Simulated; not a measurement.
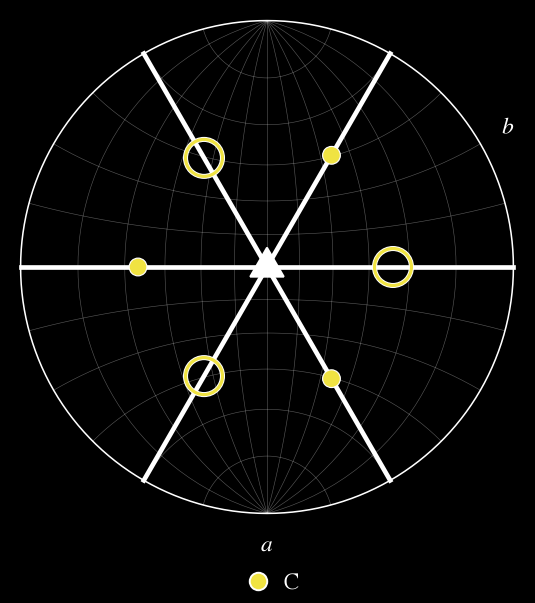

For Ti4WC5, the geometry relaxed with DFT PBEsol, scalar-relativistic, plane waves, PAW: directions from one titanium atom at (0, 0, 0.901) to its bonded neighbours, in stereographic projection down c (filled: above the plane of the page or in it, open: below). Symmetry computed with spglib at a tolerance of 0.002 Å; standard conventional cell.

Neighbours are counted up to 2.74 Å for C; other elements are left out. The symmetry elements of the site are drawn in: heavy lines are mirror planes (a heavy rim: a mirror in the plane of the page); lens, triangle, square and hexagon are 2-, 3-, 4- and 6-fold axes, a lens in an open square is −4, a triangle in an open hexagon −6; thin dashed diameters join the ends of axes that lie in the page; a small open circle marks inversion.

```
CELL_PARAMETERS angstrom
3.03824 0.00000 0.00000
-1.51912 2.63119 0.00000
0.00000 0.00000 37.34750
ATOMIC_POSITIONS crystal
Ti 0.00000 0.00000 0.90079
Ti 0.33333 0.66667 0.96701
Ti 0.00000 0.00000 0.69966
Ti 0.33333 0.66667 0.76587
W 0.66667 0.33333 0.83333
C 0.66667 0.33333 0.73330
C 0.66667 0.33333 0.93337
C 0.00000 0.00000 0.00000
C 0.00000 0.00000 0.79980
C 0.33333 0.66667 0.86687
Ti 0.66667 0.33333 0.23413
Ti 0.00000 0.00000 0.30034
Ti 0.66667 0.33333 0.03299
Ti 0.00000 0.00000 0.09921
W 0.33333 0.66667 0.16667
C 0.33333 0.66667 0.06663
C 0.33333 0.66667 0.26670
C 0.66667 0.33333 0.33333
C 0.66667 0.33333 0.13313
C 0.00000 0.00000 0.20020
Ti 0.33333 0.66667 0.56746
Ti 0.66667 0.33333 0.63367
Ti 0.33333 0.66667 0.36633
Ti 0.66667 0.33333 0.43254
W 0.00000 0.00000 0.50000
C 0.00000 0.00000 0.39996
C 0.00000 0.00000 0.60004
C 0.33333 0.66667 0.66667
C 0.33333 0.66667 0.46646
C 0.66667 0.33333 0.53354
```

**How many neighbours are there, and at what angles?**

6: 3 C at 2.13 Å, 3 C at 2.16 Å. Angles between bonds: 89° (3×), 90° (6×), 91° (3×), 179° (3×).

**What is the site's symmetry in the crystal?**

Point group 3m (C3v), order 6: one threefold axis, three mirror planes. In R-3m, No. 166, hexagonal axes this is Wyckoff position 6c.

The PBEsol cell relaxation behind this (10 atoms in its input) needed 3.3 min of wall time on 2 threads (processor not recorded). The program was a development build.
